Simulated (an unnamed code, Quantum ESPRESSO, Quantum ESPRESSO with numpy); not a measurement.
# LiHF2: band edges in two programs, part 3 of 5

Aim: do two plane-wave programs agree on the gap, masses and deformation potentials of LiHF2?

Quantum ESPRESSO 7.5 and the unnamed code; DFT LDA, scalar-relativistic, plane waves, GBRV ultrasoft pseudopotentials (the session's first sound run).

So far, gap on the ground-state mesh (eV): step 2 (ground state, Quantum ESPRESSO) 8.20.

## 5. Transport from the interpolated bands, Quantum ESPRESSO

The bands are interpolated by star functions and summed on a fine mesh. With rigid bands and one relaxation time τ, the Seebeck coefficient is free of τ and the conductivities scale with it.

This step: DFT LDA, scalar-relativistic, plane waves, GBRV ultrasoft pseudopotentials (Quantum ESPRESSO with numpy post-processing).

This step gave:

| Quantity | Value |
| --- | --- |
| hole density-of-states mass at 300 K | 12.8 m_e, all valleys |
| electron density-of-states mass at 300 K | 0.762 m_e, all valleys; rough where light |
| gap used | 8.198 eV |

Mean of the diagonal. Seebeck coefficient against n-type doping:

| n-type doping (cm^-3) | 300 K (μV/K) | 600 K (μV/K) | 900 K (μV/K) |
| --- | --- | --- | --- |
| 1.0e17 | -655 | -746 | -800 |
| 1.0e18 | -457 | -548 | -602 |
| 3.0e18 | -364 | -453 | -508 |
| 1.0e19 | -263 | -351 | -405 |
| 3.0e19 | -176 | -259 | -312 |
| 1.0e20 | -97.8 | -167 | -215 |
| 3.0e20 | -51.5 | -98.1 | -136 |
| 1.0e21 | -24.7 | -49.2 | -72.4 |

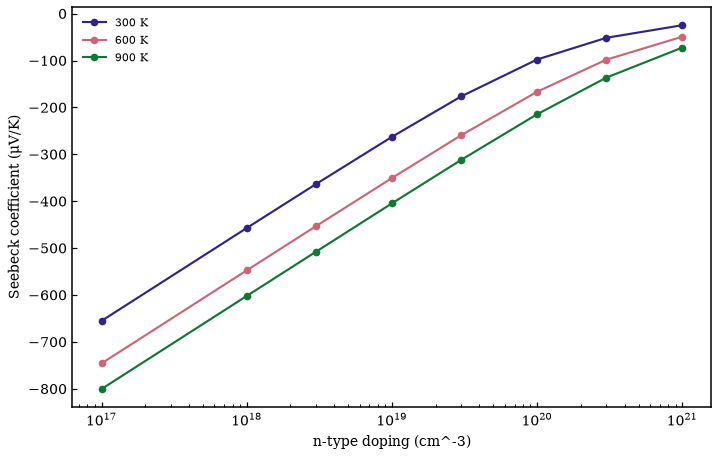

Seebeck coefficient, plotted against n-type doping.

Mean of the diagonal. The Seebeck coefficient by p-type doping:

| p-type doping (cm^-3) | 300 K (μV/K) | 600 K (μV/K) | 900 K (μV/K) |
| --- | --- | --- | --- |
| 1.0e17 | 995 | 1080 | 1126 |
| 1.0e18 | 797 | 881 | 928 |
| 3.0e18 | 702 | 787 | 833 |
| 1.0e19 | 599 | 683 | 729 |
| 3.0e19 | 504 | 588 | 635 |
| 1.0e20 | 401 | 485 | 531 |
| 3.0e20 | 308 | 390 | 436 |
| 1.0e21 | 209 | 289 | 334 |

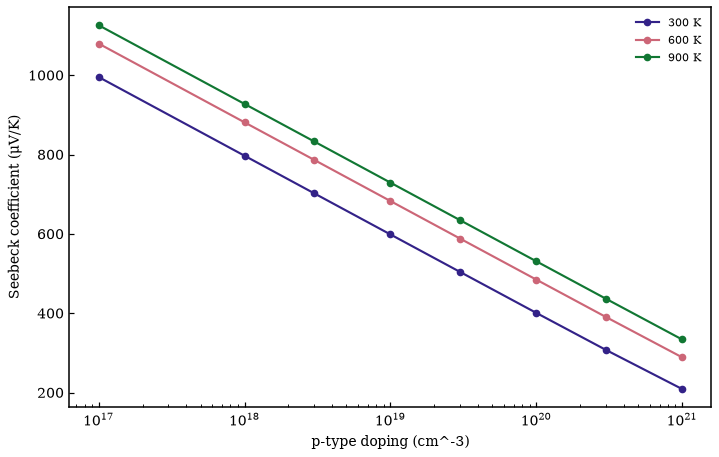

Seebeck coefficient, plotted against p-type doping.

Settings: bands on 12×12×12 points, 1086 star functions (5 a point), sums on 81×81×81; no shift of the gap.

## 6. Deformation potentials, Quantum ESPRESSO

Levels of different cells share no zero. Differences between bands need none; single edges are taken against the potential at the nuclei and a deep semicore band.

This step gave:

```
modulus for uniform scaling (Voigt)     : 71.2 GPa
conduction volume potential             : -2.08 eV, from the deepest semicore band
valence volume potential                : 2.769 eV, from the deepest semicore band
longitudinal constants                  : 87.5, 87.5, 249.9 GPa, along x, y and z of the run's Cartesian frame, ions relaxed
effective acoustic potentials           : 2.18, 4.21 eV, electrons and holes, as the scattering model takes them: the volume part, with a shear part where a uniaxial potential or b and d were obtained; below cubic symmetry the r.m.s. over the strain directions that were run, each counted once
bulk modulus                            : 56.2 GPa
volume deformation potential of the gap : -4.849 eV, dE_gap/dlnV
pressure coefficient of the gap         : 79.5 meV/GPa
```

Central differences at +-0.01; hydro per unit volume strain; mean over a degenerate set; potential at the nuclei: smooth potential under a Gaussian of 0.2 Å, mean over atoms; neither reference gives absolute potentials. Deformation, by row:

| strain | band | point | kx (Å⁻¹) | ky (Å⁻¹) | kz (Å⁻¹) | dE/d(strain), from the electrostatic potential at the nuclei (eV) | the same from the deepest semicore band (eV) | lowest branch less the mean (eV) | highest branch less the mean (eV) |
| --- | --- | --- | --- | --- | --- | --- | --- | --- | --- |
| hydro | conduction | Γ | 0 | 0 | 0 | -4.718 | -2.08 | - | - |
| hydro | valence | (0.38,0.44,0.44) | 0.142 | 0.082 | -0.611 | 0.131 | 2.769 | - | - |
| xx | conduction | Γ | 0 | 0 | 0 | -5.081 | -3.085 | - | - |
| xx | valence | (0.38,0.44,0.44) | 0.142 | 0.082 | -0.611 | -0.177 | 1.819 | - | - |
| xx | valence | (0.38,0.44,0.44) | 0 | -0.164 | -0.611 | -1.861 | 0.135 | - | - |
| zz | conduction | Γ | 0 | 0 | 0 | -3.992 | -0.077 | - | - |
| zz | valence | (0.38,0.44,0.44) | 0.142 | 0.082 | -0.611 | 1.846 | 5.762 | - | - |

One per cent more volume, by uniform scaling, moves the gap of 8.20 eV by -48 meV.

## 7. Zone-centre phonons and dielectric response, Quantum ESPRESSO

Polar scattering is set by the two dielectric constants and the longitudinal optical modes, which linear response at the zone centre gives.

This step: DFT LDA, scalar-relativistic, plane waves, GBRV ultrasoft pseudopotentials (Quantum ESPRESSO 7.5).

Contents of ph.in:

```
phonons
&INPUTPH
  prefix = 'x'
  outdir = './tmp'
  fildyn = 'g.dyn'
  tr2_ph = 1.0d-16
  epsil  = .true.
/
0.000000000 0.000000000 0.000000000
```

Contents of scf.in:

```
&CONTROL
  calculation = 'scf'
  prefix      = 'x'
  outdir      = './tmp'
  pseudo_dir  = './pseudo'
  tprnfor     = .true.
  tstress     = .true.
/
&SYSTEM
  ibrav       = 0
  nat         = 4
  ntyp        = 3
  ecutwfc     = 45.0
  ecutrho     = 270.0
  occupations = 'fixed'
  nbnd        = 11
/
&ELECTRONS
  conv_thr         = 1.0d-12
  mixing_beta      = 0.7
  electron_maxstep = 100
/
ATOMIC_SPECIES
 Li      6.9400  Li.upf
 H       1.0080  H.upf
 F      18.9984  F.upf
CELL_PARAMETERS angstrom
     1.441544658    0.832276197    4.339390717
    -1.441544658    0.832276197    4.339390717
     0.000000000   -1.664552393    4.339390717
ATOMIC_POSITIONS crystal
 Li     0.000000000   0.000000000   0.000000000
 H      0.500000000   0.500000000   0.500000000
 F      0.412503958   0.412503958   0.412503958
 F      0.587496042   0.587496042   0.587496042
K_POINTS automatic
 9 9 9 0 0 0
```

Started as:

```
> OMP_NUM_THREADS=1 mpirun -n 4 ph.x -nk 4 -in ph.in > ph.out
```

The log of the run:

```text
[banner, memory and clock lines left out]
Program PHONON v.7.5

     ./tmp/x.save/

     IMPORTANT: XC functional enforced from input :
     Exchange-correlation= PZ
                           (   1   1   0   0   0   0   0)
     Any further DFT definition will be discarded
     Please, verify this is what you really want

     G-vector sticks info

     Reading collected, re-writing distributed wavefunctions in ./tmp/

     Number and degeneracy of irreps per q-point
       N         xq(1)         xq(2)         xq(3)   N irreps
       1   0.000000000   0.000000000   0.000000000       8
        1   2   1   1   1   2   2   2

     Calculation of q =    0.0000000   0.0000000   0.0000000

     phonons

     bravais-lattice index     =            0
     lattice parameter (alat)  =       8.7829  a.u.
     unit-cell volume          =     210.8008 (a.u.)^3
     number of atoms/cell      =            4
     number of atomic types    =            3
     kinetic-energy cut-off    =      45.0000  Ry
     charge density cut-off    =     270.0000  Ry
     convergence threshold     =      1.0E-16
     beta                      =       0.7000
     number of iterations used =            4
     Exchange-correlation= PZ
                           (   1   1   0   0   0   0   0)

     celldm(1)=    8.78287  celldm(2)=    0.00000  celldm(3)=    0.00000
     celldm(4)=    0.00000  celldm(5)=    0.00000  celldm(6)=    0.00000

     crystal axes: (cart. coord. in units of alat)
               a(1) = (  0.3102  0.1791  0.9337 )
               a(2) = ( -0.3102  0.1791  0.9337 )
               a(3) = (  0.0000 -0.3581  0.9337 )

     reciprocal axes: (cart. coord. in units 2 pi/alat)
               b(1) = (  1.6121  0.9307  0.3570 )
               b(2) = ( -1.6121  0.9307  0.3570 )
               b(3) = (  0.0000 -1.8614  0.3570 )

     Atoms inside the unit cell:

     Cartesian axes

     site n.  atom      mass           positions (alat units)
        1  Li      6.9400   tau(    1) = (    0.00000    0.00000    0.00000  )
        2  H       1.0080   tau(    2) = (    0.00000    0.00000    1.40050  )
        3  F      18.9984   tau(    3) = (   -0.00000    0.00000    1.15542  )
        4  F      18.9984   tau(    4) = (   -0.00000    0.00000    1.64557  )

     Computing dynamical matrix for
                    q = (   0.0000000   0.0000000   0.0000000 )

     13 Sym.Ops. (with q -> -q+G )

     G cutoff =  527.5657  (  15745 G-vectors)     FFT grid: ( 45, 45, 45)
     G cutoff =  351.7105  (   8585 G-vectors)  smooth grid: ( 40, 40, 40)
     number of k points=    85
                       cart. coord. in units 2pi/alat
        k(    1) = (   0.0000000   0.0000000   0.0000000), wk =   0.0027435
        k(    2) = (   0.0000000  -0.2068265   0.0396684), wk =   0.0164609
        k(    3) = (   0.0000000  -0.4136530   0.0793368), wk =   0.0164609
        k(    4) = (   0.0000000  -0.6204795   0.1190053), wk =   0.0164609
        k(    5) = (   0.0000000  -0.8273060   0.1586737), wk =   0.0164609
        k(    6) = (  -0.1791170  -0.1034132   0.0793368), wk =   0.0164609
        k(    7) = (  -0.1791170  -0.3102397   0.1190053), wk =   0.0329218
        k(    8) = (  -0.1791170  -0.5170662   0.1586737), wk =   0.0329218
        k(    9) = (  -0.1791170  -0.7238927   0.1983421), wk =   0.0329218
        k(   10) = (  -0.1791170   0.9307192  -0.1190053), wk =   0.0329218
        k(   11) = (  -0.1791170   0.7238927  -0.0793368), wk =   0.0329218
        k(   12) = (  -0.1791170   0.5170662  -0.0396684), wk =   0.0329218
        k(   13) = (  -0.1791170   0.3102397  -0.0000000), wk =   0.0164609
        k(   14) = (  -0.3582340  -0.2068265   0.1586737), wk =   0.0164609
        k(   15) = (  -0.3582340  -0.4136530   0.1983421), wk =   0.0329218
        k(   16) = (  -0.3582340  -0.6204795   0.2380105), wk =   0.0329218
[...]
k(   78) = (   0.0000000   1.4477854   0.0793368), wk =   0.0164609
        k(   79) = (   0.0000000   1.2409589   0.1190053), wk =   0.0164609
        k(   80) = (  -0.1791170  -0.1034132   0.4363526), wk =   0.0164609
        k(   81) = (  -0.1791170   1.5511987   0.1190053), wk =   0.0329218
        k(   82) = (  -0.1791170   1.3443722   0.1586737), wk =   0.0329218
        k(   83) = (   1.2538189   0.7238927  -0.1983421), wk =   0.0164609
        k(   84) = (   0.0000000  -0.0000000   0.4760210), wk =   0.0054870
        k(   85) = (   0.0000000   1.6546119   0.1586737), wk =   0.0164609

     PseudoPot. # 1 for Li read from file:
     ./pseudo/Li.upf
     Pseudo is Ultrasoft, Zval =  3.0
     Using radial grid of  751 points,  5 beta functions with:
                l(1) =   0
                l(2) =   0
                l(3) =   0
                l(4) =   1
                l(5) =   1
     Q(r) pseudized with 10 coefficients,  rinner =    1.150   1.150   1.150

     PseudoPot. # 2 for H  read from file:
     ./pseudo/H.upf
     Pseudo is Ultrasoft, Zval =  1.0
     Using radial grid of  615 points,  2 beta functions with:
                l(1) =   0
                l(2) =   0
     Q(r) pseudized with  8 coefficients,  rinner =    0.700

     PseudoPot. # 3 for F  read from file:
     ./pseudo/F.upf
     Pseudo is Ultrasoft, Zval =  7.0
     Using radial grid of  799 points,  4 beta functions with:
                l(1) =   0
                l(2) =   0
                l(3) =   1
                l(4) =   1
     Q(r) pseudized with  8 coefficients,  rinner =    0.950   0.950   0.950

     Mode symmetry, D_3d (-3m)  point group:

     Electric field:
     Dielectric constant
     Born effective charges as d Force / d E

     Atomic displacements:
     There are    8 irreducible representations

     Representation     1      1 modes -  To be done

     Representation     2      2 modes -  To be done

     Representation     3      1 modes -  To be done

     Representation     4      1 modes -  To be done

     Representation     5      1 modes -  To be done

     Representation     6      2 modes -  To be done

     Representation     7      2 modes -  To be done

     Representation     8      2 modes -  To be done

     Alpha used in Ewald sum =   2.7000

     Electric Fields Calculation

      thresh= 1.000E-02 alpha_mix =  0.700 |ddv_scf|^2 =  2.041E-08

      thresh= 1.429E-05 alpha_mix =  0.700 |ddv_scf|^2 =  2.007E-08

      thresh= 1.417E-05 alpha_mix =  0.700 |ddv_scf|^2 =  2.484E-10

      thresh= 1.576E-06 alpha_mix =  0.700 |ddv_scf|^2 =  7.909E-13

      thresh= 8.893E-08 alpha_mix =  0.700 |ddv_scf|^2 =  5.301E-14

      thresh= 2.302E-08 alpha_mix =  0.700 |ddv_scf|^2 =  7.788E-16

      thresh= 2.791E-09 alpha_mix =  0.700 |ddv_scf|^2 =  2.986E-17

     End of electric fields calculation

[...]
atom    4  F     Mean Z*:       -0.99246
      Ex  (       -0.73259       -0.00000        0.00000 )
      Ey  (       -0.00000       -0.73259        0.00000 )
      Ez  (       -0.00000        0.00000       -1.51218 )

          Effective charges Sum: Mean:       -0.00504
             -0.00511       -0.00000       -0.00000
             -0.00000       -0.00511        0.00000
              0.00000        0.00000       -0.00490

          Effective charges (d Force / dE) in cartesian axis with asr applied:
           atom    1  Li    Mean Z*:        1.05867
      E*x (        1.05636        0.00000       -0.00000 )
      E*y (        0.00000        1.05636       -0.00000 )
      E*z (       -0.00000       -0.00000        1.06329 )
           atom    2  H     Mean Z*:        0.92372
      E*x (        0.40627        0.00000       -0.00000 )
      E*y (        0.00000        0.40627       -0.00000 )
      E*z (        0.00000       -0.00000        1.95863 )
           atom    3  F     Mean Z*:       -0.99120
      E*x (       -0.73132        0.00000       -0.00000 )
      E*y (       -0.00000       -0.73132        0.00000 )
      E*z (        0.00000        0.00000       -1.51096 )
           atom    4  F     Mean Z*:       -0.99120
      E*x (       -0.73132       -0.00000        0.00000 )
      E*y (       -0.00000       -0.73132        0.00000 )
      E*z (       -0.00000        0.00000       -1.51096 )

     Representation #   1 mode #   1

     Self-consistent Calculation

      thresh= 1.000E-02 alpha_mix =  0.700 |ddv_scf|^2 =  3.532E-05

      thresh= 5.943E-04 alpha_mix =  0.700 |ddv_scf|^2 =  2.860E-06

      thresh= 1.691E-04 alpha_mix =  0.700 |ddv_scf|^2 =  2.477E-08

      thresh= 1.574E-05 alpha_mix =  0.700 |ddv_scf|^2 =  3.179E-09

      thresh= 5.638E-06 alpha_mix =  0.700 |ddv_scf|^2 =  9.796E-13

      thresh= 9.897E-08 alpha_mix =  0.700 |ddv_scf|^2 =  1.826E-14

      thresh= 1.351E-08 alpha_mix =  0.700 |ddv_scf|^2 =  5.230E-16

      thresh= 2.287E-09 alpha_mix =  0.700 |ddv_scf|^2 =  6.358E-19

     End of self-consistent calculation

     Convergence has been achieved

     Representation #   2 modes #   2   3

     Self-consistent Calculation

      thresh= 1.000E-02 alpha_mix =  0.700 |ddv_scf|^2 =  1.134E-06

[...]
End of self-consistent calculation

     Convergence has been achieved

     Representation #   3 mode #   4

     Self-consistent Calculation

[...]
End of self-consistent calculation

     Convergence has been achieved

     Representation #   4 mode #   5

     Self-consistent Calculation

[...]
End of self-consistent calculation

     Convergence has been achieved

     Representation #   5 mode #   6

     Self-consistent Calculation

[...]
End of self-consistent calculation

     Convergence has been achieved

     Representation #   6 modes #   7   8

     Self-consistent Calculation

[...]
End of self-consistent calculation

     Convergence has been achieved

     Representation #   7 modes #   9  10

     Self-consistent Calculation

[...]
thresh= 8.050E-08 alpha_mix =  0.700 |ddv_scf|^2 =  5.290E-15

      thresh= 7.274E-09 alpha_mix =  0.700 |ddv_scf|^2 =  1.277E-17

     End of self-consistent calculation

     Convergence has been achieved

     Representation #   8 modes #  11  12

     Self-consistent Calculation

      thresh= 1.000E-02 alpha_mix =  0.700 |ddv_scf|^2 =  1.127E-07

      thresh= 3.357E-05 alpha_mix =  0.700 |ddv_scf|^2 =  4.752E-09

      thresh= 6.893E-06 alpha_mix =  0.700 |ddv_scf|^2 =  6.058E-12

      thresh= 2.461E-07 alpha_mix =  0.700 |ddv_scf|^2 =  1.203E-13

      thresh= 3.468E-08 alpha_mix =  0.700 |ddv_scf|^2 =  4.642E-16

      thresh= 2.154E-09 alpha_mix =  0.700 |ddv_scf|^2 =  1.440E-18

     End of self-consistent calculation

     Convergence has been achieved

     Number of q in the star =    1
     List of q in the star:
          1   0.000000000   0.000000000   0.000000000

          Dielectric constant in cartesian axis

          (       1.892597418       0.000000000      -0.000000000 )
          (      -0.000000000       1.892597418      -0.000000000 )
          (       0.000000000      -0.000000000       2.179071348 )

          Effective charges (d Force / dE) in cartesian axis without acoustic sum rule applied (asr)

           atom    1  Li    Mean Z*:        1.05741
      Ex  (        1.05509       -0.00000       -0.00000 )
      Ey  (       -0.00000        1.05509        0.00000 )
      Ez  (       -0.00000        0.00000        1.06206 )
           atom    2  H     Mean Z*:        0.92246
      Ex  (        0.40499       -0.00000        0.00000 )
      Ey  (       -0.00000        0.40499        0.00000 )
      Ez  (        0.00000        0.00000        1.95741 )
           atom    3  F     Mean Z*:       -0.99246
      Ex  (       -0.73259        0.00000        0.00000 )
      Ey  (       -0.00000       -0.73259        0.00000 )
      Ez  (        0.00000        0.00000       -1.51218 )
           atom    4  F     Mean Z*:       -0.99246
      Ex  (       -0.73259       -0.00000        0.00000 )
      Ey  (       -0.00000       -0.73259        0.00000 )
      Ez  (       -0.00000        0.00000       -1.51218 )

          Effective charges Sum: Mean:       -0.00504
             -0.00511       -0.00000       -0.00000
             -0.00000       -0.00511        0.00000
              0.00000        0.00000       -0.00490

          Effective charges (d Force / dE) in cartesian axis with asr applied:
           atom    1  Li    Mean Z*:        1.05867
      E*x (        1.05636        0.00000       -0.00000 )
      E*y (        0.00000        1.05636       -0.00000 )
      E*z (       -0.00000       -0.00000        1.06329 )
           atom    2  H     Mean Z*:        0.92372
      E*x (        0.40627        0.00000       -0.00000 )
      E*y (        0.00000        0.40627       -0.00000 )
      E*z (        0.00000       -0.00000        1.95863 )
           atom    3  F     Mean Z*:       -0.99120
      E*x (       -0.73132        0.00000       -0.00000 )
      E*y (       -0.00000       -0.73132        0.00000 )
      E*z (        0.00000        0.00000       -1.51096 )
           atom    4  F     Mean Z*:       -0.99120
      E*x (       -0.73132       -0.00000        0.00000 )
      E*y (       -0.00000       -0.73132        0.00000 )
      E*z (       -0.00000        0.00000       -1.51096 )

     Diagonalizing the dynamical matrix

     q = (    0.000000000   0.000000000   0.000000000 )

 **************************************************************************
     freq (    1) =      -0.468457 [THz] =     -15.626049 [cm-1]
     freq (    2) =      -0.468457 [THz] =     -15.626049 [cm-1]
     freq (    3) =      -0.397770 [THz] =     -13.268178 [cm-1]
     freq (    4) =       5.142463 [THz] =     171.534104 [cm-1]
     freq (    5) =       5.142463 [THz] =     171.534104 [cm-1]
     freq (    6) =      10.269454 [THz] =     342.552119 [cm-1]
     freq (    7) =      10.269454 [THz] =     342.552119 [cm-1]
     freq (    8) =      11.607390 [THz] =     387.180856 [cm-1]
     freq (    9) =      20.621962 [THz] =     687.874597 [cm-1]
     freq (   10) =      32.938623 [THz] =    1098.714200 [cm-1]
     freq (   11) =      32.938623 [THz] =    1098.714200 [cm-1]
     freq (   12) =      60.534637 [THz] =    2019.218154 [cm-1]
 **************************************************************************

     Mode symmetry, D_3d (-3m)  point group:

     freq (   1-   2) =        -15.6  [cm-1]   --> E_u  L_3'       I
     freq (   3-   3) =        -13.3  [cm-1]   --> A_2u L_2'       I
     freq (   4-   5) =        171.5  [cm-1]   --> E_g  L_3        R
     freq (   6-   7) =        342.6  [cm-1]   --> E_u  L_3'       I
     freq (   8-   8) =        387.2  [cm-1]   --> A_2u L_2'       I
     freq (   9-   9) =        687.9  [cm-1]   --> A_1g L_1        R
     freq (  10-  11) =       1098.7  [cm-1]   --> E_u  L_3'       I
     freq (  12-  12) =       2019.2  [cm-1]   --> A_2u L_2'       I
```

ε∞:

```
1.89 0.00 0.00
0.00 1.89 0.00
0.00 0.00 2.18
```

Born charge (rows field, columns displacement), before the sum rule (e), principal values of the symmetric part by kind of site:

| atom | atoms with these values | low | middle | high | mean |
| --- | --- | --- | --- | --- | --- |
| Li1 | 1 | 1.06 | 1.06 | 1.06 | 1.06 |
| H2 | 1 | 0.41 | 0.41 | 1.96 | 0.92 |
| F3 | 2 | -1.51 | -0.73 | -0.73 | -0.99 |

In full for Li1:

```
1.06 0.00 0.00
0.00 1.06 0.00
0.00 0.00 1.06
```

[end of part 3 of 5]

[Launcher and loader lines and one remark on files are left out of these logs.]

[Logs are printed without paths, hosts, clocks, repeated set-up lines and the standing remarks that a program may print on its own settings, such as how far it seeks lower states.]

[Hosts, paths, dates, database ids (printed as entryN), source tags and the programs' standing remarks are cut or masked in the printed files.]
